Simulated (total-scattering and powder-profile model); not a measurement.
# Sr₂LiFe₂N₃: the same powder, randomly packed and textured

Sr₂LiFe₂N₃ (space group C2/c, No. 15), a = 6.539 Å, b = 11.257 Å, c = 6.551 Å and β = 92.2° (computed by DFT). The lines were simulated for Cu Kα₁ radiation, once for crystallites that point in all directions alike and once for a sample with a preferred orientation. Lines that stand closer than their width are drawn as one, and each pattern is scaled to its own strongest.

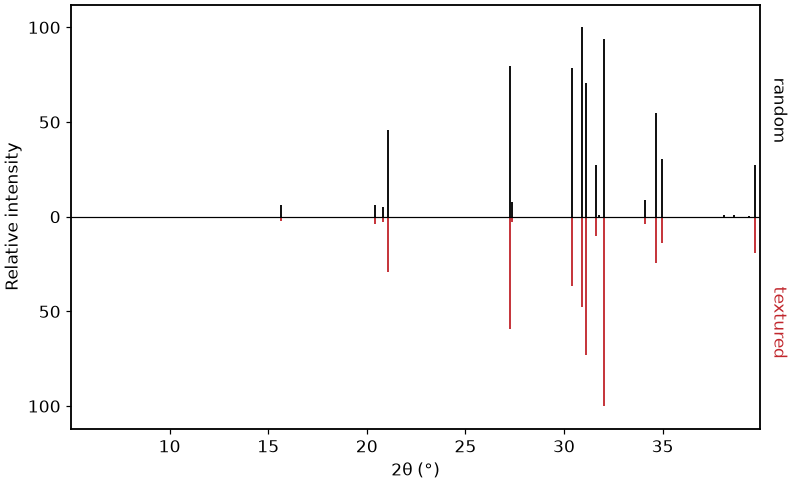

(131) at 30.9° changes most, from 100 % to 48 % of the strongest peak. The texture follows the March–Dollase function with parameter 0.7, under 1: crystallites lie mostly with (001) planes parallel to the sample's surface, as plates do, and reflections of planes near to them gain. Positions don't change, so such a pattern still fits the lattice but not the intensities that the structure alone would give. The run says nothing on whether this crystal structure is the stable one.
